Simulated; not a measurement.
# Charge state +1 of Tl_B in BP (F-43m), part 2 of 2

How does the lattice of BP (F-43m) respond to Tl_B at charge +1, and which states lie at the filling edge? The model is a cell of 54 host atoms with 1 B taken out and 1 Tl put in.

Plane-wave PAW DFT, r2SCAN; relaxation and single points of a defect supercell at fixed charge in a uniform background.

So far: Starting point; Geometry, r2SCAN.

## (2) Geometry, r2SCAN (continued)

Level of this step: plane-wave PAW DFT, r2SCAN; relaxation of all atoms of a defect supercell at fixed charge in a uniform background; PAW set soft_1.

The steps of the relaxation:

```tsv
step	energy less that of the first step (eV)	largest force component (eV/Å)
1	0.0000	12.3463
2	-8.9679	4.8178
3	-12.1935	0.4005
4	-12.1970	0.5222
5	-12.2631	0.0825
6	-12.2648	0.0496
7	-12.2651	0.0210
8	-12.2652	0.0048
9	-12.2652	0.0009
10	-12.2652	0.0008
11	-12.2652	0.0007
```

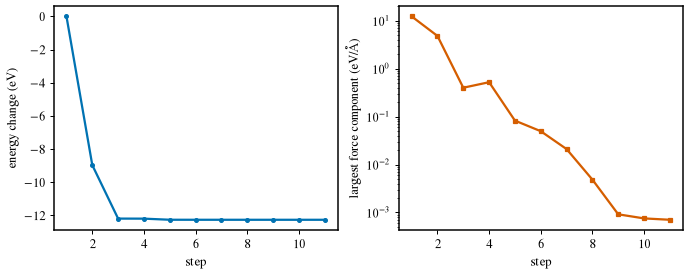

Energy and largest force along the relaxation.

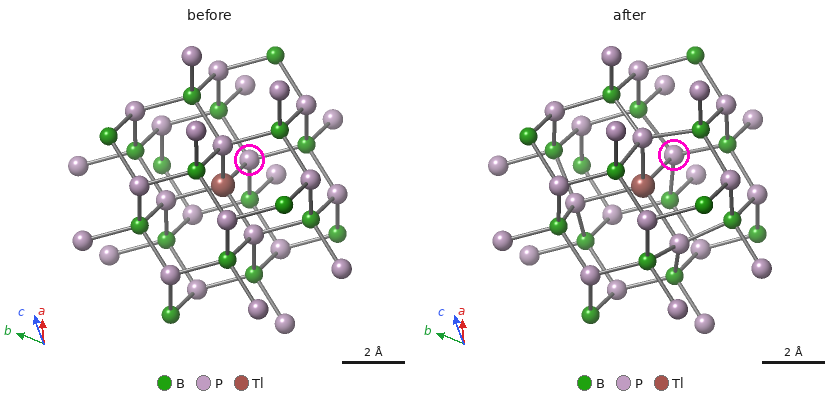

Before and after: the atoms that start within 5 Å of the centre. P40, which moves most, is ringed if it is among them.

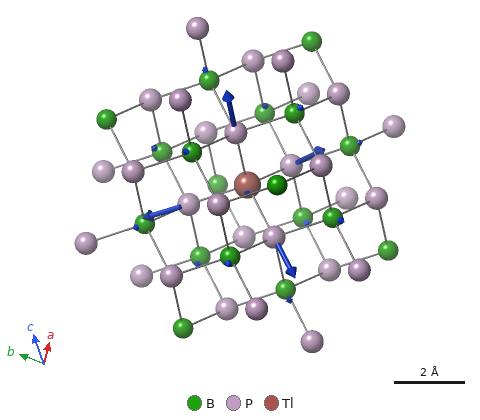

Displacements in the relaxation from the typed sites near the centre, exaggerated, the mean shift taken out; the longest in the cell stands for 0.37 Å.

The atoms that moved most (Å, from the sites as typed, ahead of the random displacement, the mean shift of all atoms taken out):

```tsv
atom	dx	dy	dz	length
P40	-0.203	0.215	0.216	0.366
P28	0.212	-0.201	0.219	0.365
P24	0.213	0.219	-0.201	0.365
P22	-0.210	-0.207	-0.207	0.360
B29	0.002	-0.041	-0.041	0.058
B41	-0.040	0.001	-0.041	0.057
B45	-0.040	-0.041	0.001	0.057
B43	0.038	0.037	0.004	0.053
```

The largest force component ends at 0.0007 eV/Å, within the tolerance of 0.02 eV/Å. The energy fell by 12.27 eV, counted from the randomly displaced start.

Neighbours of Tl47 at the end:

```tsv
atom	distance (Å)
P22	2.304
P24	2.330
P28	2.332
P40	2.347
B29	3.243
B25	3.244
B35	3.244
B41	3.251
B45	3.252
B37	3.256
B5	3.257
B51	3.257
B9	3.259
B43	3.273
B53	3.274
B11	3.278
```

## (3) Single point on the relaxed structure

This run also reports how far each state near the gap is spread, and the spin density at the nuclei.

qp1_M1.point/input.yaml reads:

```yaml
crystal:
  checkpoint: "../qp1_M1.relax.run"
  host: checkpoint
total_charge: 1
basis:
  ecutwfc: 500
  xc_grid: 2
hamiltonian:
  xc: r2scan
  pseudopotentials: { kind: paw, paw: { folder: soft_1 } }
kpoints:
  mp_grid: { grid: [2, 2, 2], shift: [0.5, 0.5, 0.5] }
magnetization:
  spin_polarized: true
  initial_magnetization: 1
  spin_locking: { lock_magnetization: hard }
scf:
  occupations: { method: fixed }
  max_iter: 100
output:
  forces: true
  eigenvalues: true
  charged_corrections:
    epsilon: 9.31
    static_epsilon: 9.42
    defect_position: [0.666667, 0.333333, 0.666667]
  eigenstates: { localisation: true }
  populations: true
  efg: {}
checkpoint:
  read: "../qp1_M1.relax.run"
  write: "../qp1_M1.point.run"
  compress: false
  write_wavefunctions: false
  write_every: 100000
```

Launch:

```sh
$ dft run input.yaml --threads 4 --pin off --max-ram 7536MiB --backend cpu --events-out ev --progress --plain --runs-dir out
```

Numbers of over 12 decimals in the logs are rounded to 6 here.

The log of the run:

```text
[...]
crystal.checkpoint: the structure is that of <dir>, a `relax` run, at its step 11: its result, under r2scan at a charge of 1 e; 54 atoms read, 0 with a starting moment; crystal.structure_sha256 for this input is
Tl: output.efg is read without spin–orbit coupling, which moves field gradients at and beside such atoms by some per cent and up to a factor of two; PAW files take it under magnetization.noncollinear and magnetization.spin_orbit
[...]
Crystal: 54 atoms, lattice volume = 630.129 Å³
Basis set: ecut = 500 eV, 16049 PW (Γ), exchange–correlation on 144×144×144 points (8 copies of the dense FFT grid, shifted against one another)
Bands: 167, of which v1, the nominal top of the filled ones, is band 113 counted from 1 (112 counted from 0)
Symmetry: 1 space group operations
[...]
k-points: 4 of 8 (time reversal used)
[...]
Stability of the state it starts from, as read at its close in the collinear treatment: not read, because the mixer in use, unlike msr1, does not test its closes by its own steps (another_mixer); its run was given moments
Starting moments: Σ|m| = 1 μB on 54 of 54 sites; this step starts from the density that it was given
[...]
SCF iter   1: F=—  HF=-36057.667490 eV  |F-HF|=—  |Δ(HF+E_count)|=         —  Δρ=6.25e-7 (↑5.23e-7 ↓6.25e-7)  dr2=5.67e-9  dr2_τ=1.29e-11  dr2_m=4.08e-11  M=1.000 μB ∫|m|=1.080 μB  β_m=1.20  ethr=7.98e-12  ⟨swp⟩=3.2  Hψ=3164  notcnv=0
[...]
SCF iter   2: F=-36057.667490 eV  HF=-36057.667490 eV  |F-HF|=3.64e-10  |Δ(HF+E_count)|=  1.75e-10  Δρ=4.68e-7 (↑4.20e-7 ↓4.68e-7)  dr2=3.51e-9  dr2_τ=7.16e-12  dr2_m=8.48e-12  M=1.000 μB ∫|m|=1.080 μB  ethr=2.52e-12  ⟨swp⟩=2.0  Hψ=2238  notcnv=0
SCF 1 converged in 2 iterations: F = -36057.667490 eV  dr2 = 3.51e-9
[...]
this state was not tested for a lower state beside it, because the mixer in use, unlike msr1, does not test its closes by its own steps (another_mixer; see scf.mixing.algorithm and scf.lower_state_search)
SCF converged after 2 iterations
Magnetization: 1.0000 μB (113.0000 up, 112.0000 down)
Absolute magnetization: 1.0847 μB (∫|ρ↑−ρ↓|, with the PAW one-centre terms)
[...]
Per-site moments (μB) at R_I (Å): [(0.00118533, 0.807671), (0.022046, 0.796377), (0.0015818, 0.808131), [... 51 left out ...]
Free energy (F): -36057.667490 eV
[...]
Internal energy: -36057.667490 eV  (E = F + TS)
E sigma→0 (E₀):  -36057.667490 eV
Fermi energy:    10.043809 (↑ 9.893961, ↓ 10.043809) eV
[...]
--- Forces (eV/Å), atoms counted from 1 ---
  atom   1  B      0.00004313    -0.00000499    -0.00003850
  atom   2  P      0.00009788     0.00063831    -0.00028414
  [... 2 atoms left out ...]
  atom   5  B     -0.00011531    -0.00000627     0.00039136
  [... 3 atoms left out ...]
  atom   9  B     -0.00001948    -0.00043847     0.00017950
  [... 12 atoms left out ...]
  atom  22  P      0.00025083     0.00007511    -0.00054297
  [... 1 atom left out ...]
  atom  24  P      0.00024024     0.00023326    -0.00073265
  atom  25  B     -0.00053579    -0.00047236     0.00070038
  [... 2 atoms left out ...]
  atom  28  P      0.00015143     0.00012736    -0.00070554
  [... 6 atoms left out ...]
  atom  35  B      0.00005468    -0.00018101     0.00034054
  [... 4 atoms left out ...]
  atom  40  P      0.00008020     0.00047952    -0.00035065
  [... 6 atoms left out ...]
  atom  47  Tl    -0.00031501    -0.00054371     0.00055515
  [... 3 atoms left out ...]
  atom  51  B     -0.00003644    -0.00036214     0.00045667
  [... 3 atoms left out ...]
  max |Σ_I F_I| component: 1.46e-3 eV/Å
--- PAW observables at the nuclei: V_zz in 10²¹ V/m², potentials from the cell's mean, atoms counted from 1 ---
  [... 8 lines on atoms farther from the defect left out ...]
  atom   5  B  V_zz =    +0.100127   η = 0.5429   by run symmetry: allowed
            electrostatic potential = -326.473820 V   contact ρ = 485.113919 e/Å³   contact ρ_s (e/Å³): all electrons +0.012469, valence +0.033803
  [... 6 lines on atoms farther from the defect left out ...]
  atom   9  B  V_zz =    +0.097036   η = 0.5015   by run symmetry: allowed
[...]
atom  22  P  V_zz =    -1.400006   η = 0.2784   by run symmetry: allowed
[...]
atom  24  P  V_zz =    +1.042715   η = 0.8598   by run symmetry: allowed
[...]
atom  25  B  V_zz =    +0.172497   η = 0.4099   by run symmetry: allowed
[...]
atom  28  P  V_zz =    +1.195250   η = 0.7155   by run symmetry: allowed
[...]
atom  35  B  V_zz =    +0.168476   η = 0.2735   by run symmetry: allowed
[...]
atom  40  P  V_zz =    +2.313135   η = 0.2932   by run symmetry: allowed
[...]
atom  47  Tl V_zz =   -25.773170   η = 0.7270   by run symmetry: allowed
[...]
atom  51  B  V_zz =    -0.177935   η = 0.7269   by run symmetry: allowed
[...]
--- Charged-cell corrections in eV (Makov–Payne, q = +1.000 e, ε = 9.310 of the electrons, 9.420 with the ions) ---
[...]
E_corr1          = +0.260537  (monopole, q²α_M/2εL)
  F Makov-Payne    = n/a  (the rows are of the electrons' constant alone; dft place-levels tells what screens the charge)
[...]
--- Band table (eV; the first three rows and the last of 8) ---
[...]
[... further k-points left out ...]
--- Löwdin populations: 54 sites ---
  site symbol       q [e]    m [muB]
     0      B      3.6288     0.0014
     1      P      4.2542     0.0338
  [... 2 atoms left out ...]
     4      B      3.6265     0.0311
  [... 3 atoms left out ...]
     8      B      3.6273     0.0296
  [... 12 atoms left out ...]
    21      P      4.4559     0.0000
  [... 1 atom left out ...]
    23      P      4.4265     0.0972
    24      B      3.6251     0.0344
  [... 2 atoms left out ...]
    27      P      4.4242     0.1031
  [... 6 atoms left out ...]
    34      B      3.6245     0.0353
  [... 4 atoms left out ...]
    39      P      4.4049     0.1524
  [... 6 atoms left out ...]
    46     Tl     12.8263     0.1034
  [... 3 atoms left out ...]
    50      B      3.6317     0.0223
  [... 3 atoms left out ...]
  spilling = 0.008154 (of n_electrons = 225.000000)
```

It took 100 s on 4 threads of Arm Neoverse N1, shared host; peak memory 3.1 GiB; 6.2 min of CPU time.

States next to the filling edge at the first k-point, on the run's own zero (eigenstates.tsv). The participation number counts the atoms that a state is spread over, of 54; bands count from 0.

```tsv
spin	band	energy (eV)	occupation	participation	largest share on	share
down	106	8.331	1.00	45.6	P50	0.03
down	107	8.348	1.00	45.2	P30	0.04
down	108	8.956	1.00	39.7	P24	0.05
down	109	8.973	1.00	39.9	P40	0.06
down	110	9.192	1.00	16.7	P22	0.17
down	111	10.044	1.00	18.7	P24	0.12
down	112	10.110	0.00	18.1	P40	0.16
down	113	11.389	0.00	51.6	Tl47	0.03
down	114	11.543	0.00	51.1	P16	0.03
down	115	11.545	0.00	51.3	P32	0.03
down	116	11.826	0.00	48.9	P30	0.03
up	107	8.309	1.00	44.9	P30	0.04
up	108	8.893	1.00	37.8	P40	0.07
up	109	8.899	1.00	38.3	P24	0.05
up	110	9.153	1.00	17.4	P22	0.16
up	111	9.887	1.00	22.4	P40	0.13
up	112	9.894	1.00	21.5	P24	0.11
up	113	11.352	0.00	51.0	Tl47	0.04
up	114	11.517	0.00	50.8	P16	0.03
up	115	11.524	0.00	51.0	P32	0.03
up	116	11.807	0.00	49.3	P30	0.03
up	117	11.814	0.00	49.1	P46	0.03
```

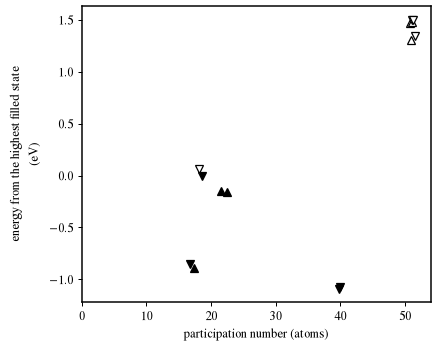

States next to the filling edge at the first k-point: energy against spread. Filled marks are occupied, open marks empty; triangles up and down are the spins.

Löwdin populations of the atoms near the centre, and their excess over far atoms of the same element, which can also hold differences between inequivalent host sites (the log counts sites from 0):

```tsv
atom	distance from the centre (Å)	electrons	excess
Tl47	0.02	12.826	-
P22	2.32	4.456	0.188
P28	2.33	4.424	0.157
P24	2.33	4.427	0.159
P40	2.33	4.405	0.137
B9	3.25	3.627	0.004
B5	3.25	3.626	0.003
B35	3.25	3.625	0.001
```

The largest moments in the atoms' spheres: P40 0.05, P28 0.04, P24 0.04, Tl47 0.03, B35 0.02, B25 0.02 μB.

Isotropic hyperfine couplings from the contact spin densities (Fermi contact term with core polarisation, no dipolar part), the largest:

```tsv
atom	isotope	distance from the centre (Å)	contact spin density (e/Å³)	A (MHz)
Tl47	205Tl	0.02	-3.47	-1347.3
P40	31P	2.33	0.388	104.2
P28	31P	2.33	0.244	65.4
P24	31P	2.33	0.226	60.7
P16	31P	4.94	0.0980	26.3
P2	31P	4.94	0.0972	26.1
P32	31P	4.94	0.0902	24.2
P4	31P	4.93	0.0750	20.1
P22	31P	2.32	-0.0533	-14.3
P34	31P	4.93	0.0477	12.8
```

From the caveats of place-levels on the r2SCAN run of this state at a 2×2×2 shifted mesh, each cut to its opening words:

- charge +1 (1 μB): it parts from the run at its places by a charge that spreads by about 2 Å along one vector (1.4 Å or more is wide), by its potential at epsilon 9.31, taken for [...]
- charge +1 (1 μB): a band-filling correction moves a carrier to the host's band edge, which changes its energy by -0.020 eV
- charge +1 (1 μB): filled levels lie above empty ones at the fixed electron count
- charge +1 (1 μB): flagged: stability check not made

## (4) Outcome

```json
{
 "charge": "+1",
 "total moment": "1.00 μB, locked in the input",
 "energy gained in the first finished relaxation of this state as set up": "12.27 eV, from the randomly displaced start",
 "largest displacement from the ideal sites": "0.37 Å",
 "neighbours of Tl47": "P 2.30, P 2.33, P 2.33, P 2.35, B 3.24, B 3.24, B 3.24, B 3.25, B 3.25, B 3.26, B 3.26, B 3.26, B 3.26, B 3.27 Å",
 "move of Tl47 off its site": "0.02 Å",
 "states at the filling edge": "highest filled above lowest empty"
}
```

**Reading.** At charge +1 the cell relaxes by 12.27 eV from its start (a figure that depends in part on that start) in its first finished relaxation; after the last one (r2SCAN) atoms stand up to 0.37 Å from the ideal sites. place-levels (r2SCAN) holds charge +1 at 1 μB (lowest) and 3 μB (1.56 eV over the lowest), and puts (+1/0) at -0.05 eV (with band filling) above the valence top, with a gap of 1.41 eV. The energy fell by 12.265 eV from the randomly displaced start; against the sites as typed, P40 ends farthest off, by 0.37 Å, once the mean shift is taken out. Against a neutral run at the same places, place-levels reads the difference in charge as wide (2.03 Å where it is widest against the cell, wide from 1.36 Å); the carrier so read can be that of either run. Under r2SCAN at a 2×2×2 shifted mesh, the highest filled level lies above the lowest empty one, over k-points or spin channels, which fixed occupations don't describe. Under r2SCAN at a 2×2×2 shifted mesh, the place-levels run that reads this state adds a band-filling term of -0.02 eV, which it does where it finds carriers beyond a band edge of the host. Under r2SCAN the spin or a carrier reads as spread out; as far as it is, those hyperfine couplings shrink as the cell grows and aren't those of a centre alone. Limits: r2SCAN makes the gap too small and tends to spread out bound carriers; spin–orbit coupling, which can matter with heavy atoms, is left out.

[Logs are printed without paths, hosts, clocks, repeated set-up lines and the standing remarks that a program may print on its own settings, such as how far it seeks lower states.]

[Hosts, paths, dates, database ids (printed as entryN), source tags and the programs' standing remarks are cut or masked in the printed files.]

[A defect's name tells the site on which it was built; relaxed atoms can leave that site.]

[For some hosts the program warned that the k-mesh of the response run may be too coarse for force constants and the static dielectric constant; such warnings are not shown here.]
